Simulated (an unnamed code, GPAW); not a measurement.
## Polarisability and absorbance of two-dimensional PtI2 (model structure)

Aim: how much light one layer of PtI2 (model structure) absorbs, and at which energies. The cell was made here by substitution or stacking, whether or not such a phase is known. The cell is first relaxed with the unnamed code.

Main program and level: GPAW 26.7.0; DFT, PBE, plane-wave PAW (GPAW data sets), scalar-relativistic, RPA, optical limit.

## (1) Starting point

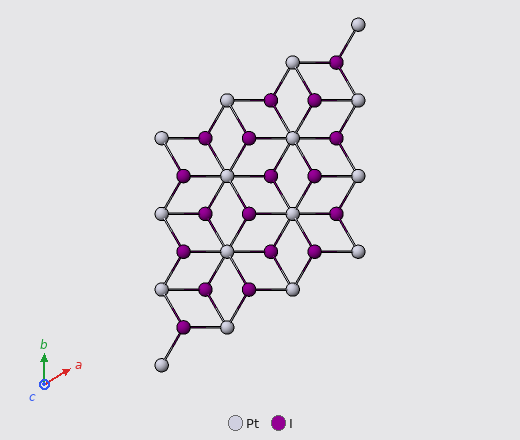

The cell as given, from above (platinum light grey, iodine purple). 3×3×1 cells are drawn. Some periodic images of atoms are drawn too.

The cell holds 3 atoms: 1 Pt and 2 I. Cell: a = 3.997 Å, b = 3.997 Å, c = 30.520 Å, α = 90.0°, β = 90.0°, γ = 60.0°. All Ni replaced by Pt in a single layer of NiI2. Vacuum lies along c. The height across the vacuum is the one that the program set for its solve, not the one typed.

## (2) Relaxation

The structure was built or cut out here, so it is relaxed before any spectrum is computed.

This step: DFT, PBE, plane-wave PAW, default files, scalar-relativistic, relaxation (unnamed code).

Contents of input.yaml:

```yaml
crystal:
  lattice:
    - [3.996561191, -2.9e-09, 0.0]
    - [1.998280598, 3.4611235177, 0.0]
    - [0.0, 0.0, 19.27233333]
  atoms:
    - { symbol: Pt, position: [0.0, 0.0, 0.5] }
    - { symbol: I, position: [0.3333333333, 0.3333333333, 0.587178] }
    - { symbol: I, position: [0.6666666667, 0.6666666667, 0.412822] }
  periodic: [true, true, false]
kpoints:
  mp_grid: { grid: [7, 7, 1] }
scf:
  occupations: { method: fermi_dirac, width: 0.05 }
hamiltonian:
  xc: pbe
output:
  forces: true
  stress: true
  write_density: true
  write_potential: true
  elf: true
  volumetric_format: npy
relax:
  f_tol: 0.02
  max_steps: 50
  cell: {}
```

On the command line:

```bash
> dft run input.yaml --threads 1 --pin off --max-ram 4096MiB --backend cpu --events-out ev --progress --plain --runs-dir out
```

Numbers of over 12 decimals in the logs are rounded to 6 here.

The log of the run:

```text
Warning: crystal.periodic: the lattice vector that does not repeat stood 0.000° off the slab's normal, 19.272 Å along it as the deck builds it. The run solves the slab on a vector along the normal, 30.520 Å long, with every atom where it was (on the deck's vector they left 15.91 Å outside them, and the widest stretch free of ions among them is 1.68 Å). A fractional position that the run reports is one of the run's ce [...]
crystal.periodic: the lattice vector that does not repeat stood 0.000° off the slab's normal, 19.272 Å along it as the deck builds it. The run solves the slab on a vector along the normal, 30.520 Å long, with every atom where it was (on the deck's vector they left 15.91 Å outside them, and the widest stretch free of ions among them is 1.68 Å). A fractional position that the run reports is one of the run's cell, which [...]
Engine: dft, aarch64-unknown-linux-gnu
Pseudopotentials: kind: paw
Pseudopotential: Pt, paw, valence charge 18, recommended cutoff 420 eV (normal), Pt.paw
Pseudopotential: I, paw, valence charge 17, recommended cutoff 420 eV (normal), I.paw
Functional definition: PBE
  parameter kappa = 0.804
  parameter beta = 0.066725
  exchange = pbe_x(kappa = kappa, mu = beta*pi^2/3)
  correlation = pbe_c(beta = beta)
Crystal: 3 atoms, lattice volume = 422.178 Å³
Basis set: ecut = 420 eV, 8299 PW (Γ), exchange–correlation on 54×54×432 points (8 copies of the dense FFT grid, shifted against one another)
Bands: 32, of which v1, the nominal top of the filled ones, is band 26 counted from 1 (25 counted from 0)
Symmetry: 12 space group operations
Space group: P-3m1 (ITA 164), of the structure as read, at distance tolerance 7.5e-5 Å
k-points: 8 of 49
Non-local potential: Pt, projectors of the file, l = 0: 3, l = 1: 2, l = 2: 2, l = 3: 1
Non-local potential: I, projectors of the file, l = 0: 2, l = 1: 2, l = 2: 2, l = 3: 2
PAW form: soft (Blöchl's): semilocal exchange-correlation on the pseudo side does not see the compensation charge
PAW one-centre angular grid: Pt, 590 points (default); XC on 64 Gauss nodes
PAW one-centre angular grid: I, 590 points (default); XC on 64 Gauss nodes
Initial density: superposition of atomic densities (neutral atoms: chi_scale 0, normalization atom), corrected by the library's trained network
Initial wavefunctions: pseudopotential atomic-orbital guess
Functional: x = pbe(κ = 0.804, μ = 0.219515), c = pbe(β = 0.066725)
SCF iter   1: F=—  HF=-27548.427579 eV  |F-HF|=—  |Δ(HF+E_count)|=         —  Δρ=2.01e-3  dr2=1.94e-2  ethr=1.77e-3  ⟨swp⟩=15.9  Hψ=1810  notcnv=0  defer=4
preconditioner: auto → LDOS  [insulator: Δε(μ)=0.196 eV  Ē_g=8.878 eV  σ=0.050 eV  W_gap=0.72  n_scr=60 (ndim 8)  ℏωp=8.9 eV  f_vac=0.760  D(μ)=2.22/eV (n_scr^D=8)  ε∞_Penn≈2.0  β→1.0]
SCF iter   2: F=—  HF=-27548.420453 eV  |F-HF|=—  |Δ(HF+E_count)|=   7.13e-3  Δρ=7.61e-4  dr2=2.57e-3  ethr=3.74e-5  ⟨swp⟩=3.5  Hψ=690  notcnv=0  defer=8
SCF iter   3: F=—  HF=-27548.420882 eV  |F-HF|=—  |Δ(HF+E_count)|=   4.30e-4  Δρ=3.85e-4  dr2=7.69e-4  ethr=4.94e-6  ⟨swp⟩=3.0  Hψ=554  notcnv=0  defer=8
SCF iter   4: F=—  HF=-27548.420884 eV  |F-HF|=—  |Δ(HF+E_count)|=   1.48e-6  Δρ=1.88e-4  dr2=1.80e-4  ethr=1.48e-6  ⟨swp⟩=4.0  Hψ=601  notcnv=0  defer=8
SCF iter   5: F=—  HF=-27548.420860 eV  |F-HF|=—  |Δ(HF+E_count)|=   2.44e-5  Δρ=5.65e-5  dr2=2.53e-5  ethr=3.47e-7  ⟨swp⟩=3.0  Hψ=471  notcnv=0  defer=8
SCF iter   6: F=—  HF=-27548.420978 eV  |F-HF|=—  |Δ(HF+E_count)|=   1.18e-4  Δρ=1.68e-5  dr2=1.61e-6  ethr=4.87e-8  ⟨swp⟩=2.4  Hψ=354  notcnv=0  defer=8
SCF iter   7: F=-27548.420980 eV  HF=-27548.420980 eV  |F-HF|=2.21e-8  |Δ(HF+E_count)|=   1.67e-6  Δρ=3.16e-6  dr2=5.10e-8  ethr=1.92e-10  ⟨swp⟩=12.5  Hψ=2466  notcnv=0
SCF 1 converged in 7 iterations: F = -27548.420980 eV  dr2 = 5.10e-8
  greatest PAW one-centre occupation: 1.000 electrons in one spin orbital (limit 2), on the Pt atom at site 0 (counted from 0), in its partial waves of l = 0
relax step   1: F+E_penalty+E_count = -27548.42097956 eV  Δ(F+E_penalty+E_count) = +0.000e0 eV  max|allowed force component| = 6.446e-1 eV/Å  Δτ_max = 0.0000 Å  P = -0.890 N/m  Ω = 422.178 Å³  fix = [c, alpha, beta]  reactions: c -0.000 N/m  (7 SCF iters, dr2 threshold 1.00e-7 eV, accepted)
Crystal: 3 atoms, lattice volume = 426.790 Å³
Basis set: ecut = 420 eV, 8395 PW (Γ), exchange–correlation on 54×54×432 points (8 copies of the dense FFT grid, shifted against one another)
Initial density: handed on by an earlier stage of this run
Initial wavefunctions: those handed on with the density
iter 1 solved again at ethr=5.85e-5 eV; its pass at ethr=3.10e-3 eV (dr2=3.04e-2 eV) is discarded
SCF iter   1: F=—  HF=-27548.450848 eV  |F-HF|=—  |Δ(HF+E_count)|=         —  Δρ=3.99e-3  dr2=3.00e-2  ethr=5.85e-5  ⟨swp⟩=3.6  Hψ=1952  notcnv=0
preconditioner: auto → LDOS  [metal: Δε(μ)=0.061 eV  Ē_g=9.264 eV  σ=0.050 eV  W_gap=0.29  n_scr=60 (ndim 8)  ℏωp=8.8 eV  f_vac=0.774  D(μ)=3.72/eV (n_scr^D=12)  β→1.0]
SCF iter   2: F=—  HF=-27548.445100 eV  |F-HF|=—  |Δ(HF+E_count)|=   5.75e-3  Δρ=1.07e-3  dr2=4.81e-3  ethr=5.77e-5  ⟨swp⟩=3.9  Hψ=628  notcnv=0
SCF iter   3: F=—  HF=-27548.444285 eV  |F-HF|=—  |Δ(HF+E_count)|=   8.15e-4  Δρ=3.87e-4  dr2=8.17e-4  ethr=9.25e-6  ⟨swp⟩=3.9  Hψ=616  notcnv=0
SCF iter   4: F=—  HF=-27548.444354 eV  |F-HF|=—  |Δ(HF+E_count)|=   6.95e-5  Δρ=2.09e-4  dr2=3.22e-4  ethr=1.57e-6  ⟨swp⟩=3.0  Hψ=514  notcnv=0
SCF iter   5: F=—  HF=-27548.444386 eV  |F-HF|=—  |Δ(HF+E_count)|=   3.21e-5  Δρ=9.86e-5  dr2=5.65e-5  ethr=6.19e-7  ⟨swp⟩=3.0  Hψ=429  notcnv=0
SCF iter   6: F=—  HF=-27548.444523 eV  |F-HF|=—  |Δ(HF+E_count)|=   1.37e-4  Δρ=4.34e-5  dr2=2.05e-5  ethr=1.09e-7  ⟨swp⟩=3.4  Hψ=586  notcnv=0
SCF iter   7: F=—  HF=-27548.444527 eV  |F-HF|=—  |Δ(HF+E_count)|=   3.70e-6  Δρ=1.06e-5  dr2=8.14e-7  ethr=3.94e-8  ⟨swp⟩=2.9  Hψ=446  notcnv=0
SCF iter   8: F=-27548.444527 eV  HF=-27548.444527 eV  |F-HF|=2.26e-8  |Δ(HF+E_count)|=   4.17e-7  Δρ=3.01e-6  dr2=6.18e-8  ethr=5.77e-10  ⟨swp⟩=15.1  Hψ=2255  notcnv=0
SCF 2 converged in 8 iterations: F = -27548.444527 eV  dr2 = 6.18e-8
relax step   2: F+E_penalty+E_count = -27548.44452708 eV  Δ(F+E_penalty+E_count) = -2.355e-2 eV  max|allowed force component| = 6.293e-1 eV/Å  Δτ_max = 0.1909 Å  P = +1.943 N/m  Ω = 426.790 Å³  energy of the carried Pulay correction = -1.658e-4 eV  fix = [c, alpha, beta]  reactions: c +0.000 N/m  (8 SCF iters, dr2 threshold 3.00e-7 eV, accepted)
Crystal: 3 atoms, lattice volume = 428.938 Å³
Basis set: ecut = 420 eV, 8443 PW (Γ), exchange–correlation on 54×54×432 points (8 copies of the dense FFT grid, shifted against one another)
iter 1 solved again at ethr=1.07e-5 eV; its pass at ethr=3.10e-3 eV (dr2=5.56e-3 eV) is discarded
SCF iter   1: F=—  HF=-27548.494526 eV  |F-HF|=—  |Δ(HF+E_count)|=         —  Δρ=1.70e-3  dr2=6.62e-3  ethr=1.07e-5  ⟨swp⟩=4.1  Hψ=1658  notcnv=0
preconditioner: auto → LDOS  [insulator: Δε(μ)=0.117 eV  Ē_g=9.109 eV  σ=0.050 eV  W_gap=0.51  n_scr=60 (ndim 8)  ℏωp=8.8 eV  f_vac=0.767  D(μ)=3.01/eV (n_scr^D=10)  ε∞_Penn≈1.9  β→1.0]
SCF iter   2: F=—  HF=-27548.493686 eV  |F-HF|=—  |Δ(HF+E_count)|=   8.40e-4  Δρ=4.51e-4  dr2=1.23e-3  ethr=1.07e-5  ⟨swp⟩=4.4  Hψ=652  notcnv=0
SCF iter   3: F=—  HF=-27548.493655 eV  |F-HF|=—  |Δ(HF+E_count)|=   3.00e-5  Δρ=2.45e-4  dr2=3.61e-4  ethr=2.36e-6  ⟨swp⟩=3.1  Hψ=564  notcnv=0
SCF iter   4: F=—  HF=-27548.493554 eV  |F-HF|=—  |Δ(HF+E_count)|=   1.02e-4  Δρ=6.28e-5  dr2=1.88e-5  ethr=6.93e-7  ⟨swp⟩=3.1  Hψ=514  notcnv=0
SCF iter   5: F=—  HF=-27548.493670 eV  |F-HF|=—  |Δ(HF+E_count)|=   1.16e-4  Δρ=3.35e-5  dr2=7.00e-6  ethr=3.61e-8  ⟨swp⟩=2.2  Hψ=407  notcnv=0
SCF iter   6: F=—  HF=-27548.493675 eV  |F-HF|=—  |Δ(HF+E_count)|=   5.40e-6  Δρ=1.19e-5  dr2=1.18e-6  ethr=1.35e-8  ⟨swp⟩=2.8  Hψ=393  notcnv=0
SCF iter   7: F=-27548.493678 eV  HF=-27548.493678 eV  |F-HF|=2.18e-7  |Δ(HF+E_count)|=   2.84e-6  Δρ=4.41e-6  dr2=1.67e-7  ethr=5.77e-10  ⟨swp⟩=14.5  Hψ=2179  notcnv=0
SCF 3 converged in 7 iterations: F = -27548.493678 eV  dr2 = 1.67e-7
relax step   3: F+E_penalty+E_count = -27548.49367827 eV  Δ(F+E_penalty+E_count) = -4.915e-2 eV  max|allowed force component| = 5.892e-2 eV/Å  Δτ_max = 0.0822 Å  P = +0.103 N/m  Ω = 428.938 Å³  energy of the carried Pulay correction = -2.424e-4 eV  fix = [c, alpha, beta]  reactions: c +0.000 N/m  (7 SCF iters, dr2 threshold 3.00e-7 eV, accepted)
[...]
relax step   4: F+E_penalty+E_count = -27548.49487450 eV  Δ(F+E_penalty+E_count) = -1.196e-3 eV  max|allowed force component| = 7.224e-3 eV/Å  Δτ_max = 0.0123 Å  P = +0.113 N/m  Ω = 431.002 Å³  energy of the carried Pulay correction = -3.156e-4 eV  fix = [c, alpha, beta]  reactions: c +0.000 N/m  (6 SCF iters, dr2 threshold 2.17e-7 eV, accepted)
[...]
relax step   5: F+E_penalty+E_count = -27548.49511533 eV  Δ(F+E_penalty+E_count) = -2.408e-4 eV  max|allowed force component| = 6.609e-3 eV/Å  Δτ_max = 0.0067 Å  P = +0.041 N/m  Ω = 432.954 Å³  energy of the carried Pulay correction = -3.845e-4 eV  fix = [c, alpha, beta]  reactions: c +0.000 N/m  (7 SCF iters, dr2 threshold 1.78e-8 eV, accepted)
Basis set: ecut = 420 eV, 8467 PW (Γ), exchange–correlation on 60×60×432 points (8 copies of the dense FFT grid, shifted against one another)
Initial wavefunctions: pseudopotential atomic-orbital guess (no wavefunctions were taken with the density)
iter 1 solved again at ethr=1.07e-6 eV; its pass at ethr=3.10e-3 eV (dr2=5.58e-4 eV) is discarded
SCF iter   1: F=—  HF=-27548.482426 eV  |F-HF|=—  |Δ(HF+E_count)|=         —  Δρ=2.47e-4  dr2=9.86e-6  ethr=1.07e-6  ⟨swp⟩=5.2  Hψ=2573  notcnv=0
preconditioner: auto → LDOS  [metal: Δε(μ)=0.093 eV  Ē_g=9.027 eV  σ=0.050 eV  W_gap=0.42  n_scr=60 (ndim 8)  ℏωp=8.7 eV  f_vac=0.769  D(μ)=3.49/eV (n_scr^D=10)  β→1.0]
SCF iter   2: F=—  HF=-27548.495383 eV  |F-HF|=—  |Δ(HF+E_count)|=   1.30e-2  Δρ=1.08e-5  dr2=3.44e-6  ethr=1.90e-8  ⟨swp⟩=4.5  Hψ=802  notcnv=0  defer=3
SCF iter   3: F=—  HF=-27548.495430 eV  |F-HF|=—  |Δ(HF+E_count)|=   4.63e-5  Δρ=8.51e-6  dr2=5.20e-7  ethr=6.62e-9  ⟨swp⟩=2.9  Hψ=395  notcnv=0  defer=3
SCF iter   4: F=—  HF=-27548.495500 eV  |F-HF|=—  |Δ(HF+E_count)|=   6.98e-5  Δρ=1.50e-6  dr2=1.17e-8  ethr=1.00e-9  ⟨swp⟩=2.9  Hψ=435  notcnv=0  defer=3
SCF iter   5: F=—  HF=-27548.495500 eV  |F-HF|=—  |Δ(HF+E_count)|=  4.51e-10  Δρ=4.73e-7  dr2=8.97e-10  ethr=2.25e-11  ⟨swp⟩=3.1  Hψ=561  notcnv=0  defer=3
SCF iter   6: F=—  HF=-27548.495500 eV  |F-HF|=—  |Δ(HF+E_count)|=   1.18e-7  Δρ=2.34e-7  dr2=4.34e-10  ethr=1.72e-12  ⟨swp⟩=3.0  Hψ=499  notcnv=0  defer=3
SCF iter   7: F=—  HF=-27548.495500 eV  |F-HF|=—  |Δ(HF+E_count)|=   1.51e-8  Δρ=8.94e-8  dr2=6.14e-11  ethr=1.00e-12  ⟨swp⟩=3.1  Hψ=547  notcnv=0  defer=3
SCF iter   8: F=-27548.495500 eV  HF=-27548.495500 eV  |F-HF|=3.27e-10  |Δ(HF+E_count)|=   1.61e-9  Δρ=2.26e-8  dr2=7.80e-12  ethr=1.00e-12  ⟨swp⟩=19.8  Hψ=1739  notcnv=0
SCF 6 converged in 8 iterations: F = -27548.495500 eV  dr2 = 7.80e-12
relax step   6: F+E_penalty+E_count = -27548.49549969 eV  Δ(F+E_penalty+E_count) = -3.844e-4 eV  max|allowed force component| = 6.518e-3 eV/Å  Δτ_max = 0.0000 Å  P = +0.039 N/m  Ω = 432.954 Å³  fix = [c, alpha, beta]  reactions: c +0.000 N/m  stress off target by 3.90e-2 N/m on what of the cell is left free  SCF on the basis re-selected at this cell (its energy is not comparable with the rows above)  (8 SCF iters)
basis re-selected at this cell: Δ(F+E_penalty+E_count) = -3.844e-4 eV, ΔP = -0.002 N/m vs the last step (what re-selecting the basis moved, of the pressure what is left beyond the Pulay correction that the steps carried, after the strain that the cell walked since its last selection, with what the two solves' SCF thresholds leave and, on support functions, any second-order correction that the steps lacked; it is no measure of the basis error at this ecutwfc). The dense FFT grid was sized anew with the basis: this SCF ran on 30×30×216 points, the steps before it on 27×27×216, so part of this shift can come from that change (see relax.cell in the input reference). [rest of the remark cut]
SCF converged after 8 iterations
Free energy (F): -27548.495500 eV
Harris-Foulkes:  -27548.495500 eV  (|F-HF|=3.27e-10)
Internal energy: -27548.464264 eV  (E = F + TS)
E sigma→0 (E₀):  -27548.479882 eV
Entropy (-TS):   -0.031236 eV (-10.412 meV/atom)
Fermi energy:    -4.515041 eV
--- Per-component energies (eV) ---
  E_band       = -1785.533992
  E_kinetic    = 1015.382047
  E_local      = -110583.420608  (includes V_loc(G=0)·N_el)
  E_nonlocal   = 19.023948
  E_hartree    = 54720.432892
  E_xc         = -516.252274
  E_vxc        = -557.772454  (∫ρ·V_xc dr)
  E_paw        = -19085.733837  (= ΣΔE_a)
  E_vpaw       = -1119.612004  (= ΣTr[D̂ρ^β])
  E_aug_tail   = 0.000186  (compensation charges beyond the density's cutoff)
  E_ewald      = 46882.103383
  E_smearing   = -0.031236  (= −TS)
  E_closure    = 0.000000  (closes the sum)
  Σ components = -27548.495500   (vs F -27548.495500, Δ=0.00e0)
--- Forces (eV/Å), atoms counted from 1 ---
  atom   1  Pt    -0.00000000     0.00000000     0.00000000
  atom   2  I      0.00000000    -0.00000000     0.00651814
  atom   3  I     -0.00000000     0.00000000    -0.00651814
  max |Σ_I F_I| component: 8.41e-30 eV/Å
--- 2D stress c σ (N/m, compression-positive) ---
        0.038989      -0.000000       0.000000
       -0.000000       0.038989      -0.000000
        0.000000      -0.000000       0.000000
  P = ½ c Tr σ = 0.0390 N/m
--- Band table (eV; the first three rows and the last of 8) ---
  k-point 0: bands = [... 22 lower, -6.8498, -6.3754, -6.3754, -3.9901, -3.9901, -1.9672, -0.8467, -0.4900, ... 2 higher]
  k-point 1: bands = [... 22 lower, -6.8683, -6.2450, -6.1745, -4.6650, -4.1589, -1.3894, -0.3484, -0.2328, ... 2 higher]
  k-point 2: bands = [... 22 lower, -7.1597, -6.3969, -6.2919, -4.8169, -4.2672, -1.7627, -0.1876, 0.3547, ... 2 higher]
  k-point 7: bands = [... 22 lower, -7.0628, -6.6697, -6.3820, -4.8766, -4.4874, -1.6469, 0.6253, 1.3182, ... 2 higher]
  the weakly bound empty levels are not read free of the cell's end (no_gap_told)
--- Relaxed structure (5 steps of the walk, 5 accepted, 1 SCFs on fresh bases) ---
  F+E_penalty+E_count = -27548.49549969 eV   max|allowed force component| = 6.518e-3 eV/Å   (the final SCF, on the basis selected at the relaxed cell)
  cell:  # Å, volume = 432.9536 Å³
    - [4.047246, -2.930069571542162e-9, 0]
    - [2.023623, 3.505018, 0]
    - [0, 0, 30.520494]
  atoms:
    - { symbol: Pt, position: [0, 0, 0.315728] }
    - { symbol: I, position: [0.333333, 0.333333, 0.366591] }
    - { symbol: I, position: [0.666667, 0.666667, 0.264864] }
```

The job ended after 40 s (1 thread of Arm Neoverse V2, shared host; peak memory 0.6 GiB).

With the open boundary the program solves in a cell lengthened to 30.5 Å along the normal; volumes below are of that cell.

The steps of the relaxation:

```
step  energy less that of the first step (eV)  largest force component (eV/Å)  volume (Å³)
   1                                   0.0000                          0.6446       422.18
   2                                  -0.0235                          0.6293       426.79
   3                                  -0.0727                          0.0589       428.94
   4                                  -0.0739                          0.0072       431.00
   5                                  -0.0741                          0.0066       432.95
  6*                                  -0.0745                          0.0065       432.95
```

Relaxation steps marked * repeat the geometry before them on a plane-wave basis chosen anew for their cell, so energy and pressure can jump there.

Forces are held to the 12 operations that the run works with; a distortion that breaks them can't arise in this run.

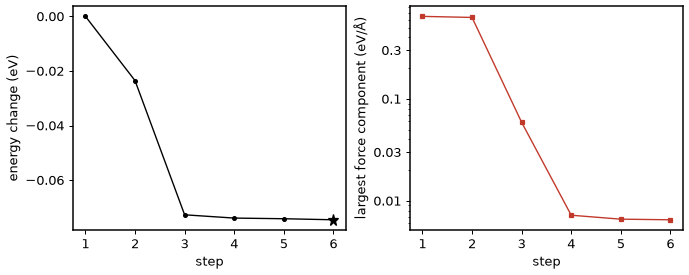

Energy and largest force along the relaxation. Stars mark steps on a basis chosen anew.

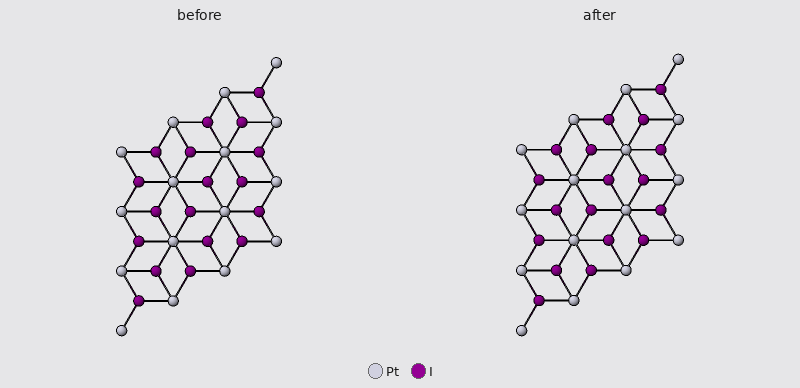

Before and after, at one scale.

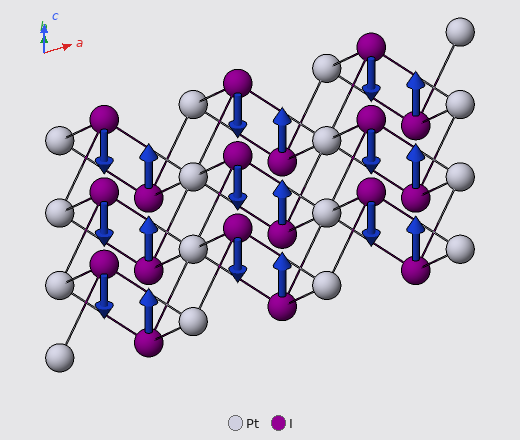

Displacements in the relaxation, exaggerated, measured against the changing cell; the longest in the cell stands for 0.13 Å. 3×3×1 cells are drawn. Some periodic images of atoms are drawn too.

```csv
cell as run,before,after,change
a (Å),3.997,4.047,+1.3 %
b (Å),3.997,4.047,+1.3 %
```

The atoms that moved most (Å, along periodic axes as changes of fractional coordinates times the final cell, across vacuum about the mean position):

| atom | dx | dy | dz | length |
| --- | --- | --- | --- | --- |
| I3 | 0.000 | 0.000 | 0.128 | 0.128 |
| I2 | 0.000 | 0.000 | -0.128 | 0.128 |

Final coordinates:

```xyz
3
Lattice="4.0472 0.0000 0.0000 2.0236 3.5050 0.0000 0.0000 0.0000 30.5205" Properties=species:S:1:pos:R:3
Pt    0.0000    0.0000    9.6362
I     2.0236    1.1683   11.1885
I     4.0472    2.3367    8.0838
```

The relaxation ends with a largest force component of 0.0065 eV/Å.

(Part 1 of 2 ends here.)

[Machine, clock and banner lines and Python warnings are left out of the logs.]

[Logs are printed without paths, hosts, clocks, repeated set-up lines and the standing remarks that a program may print on its own settings, such as how far it seeks lower states.]

[Hosts, paths, dates, database ids (printed as entryN), source tags and the programs' standing remarks are cut or masked in the printed files.]
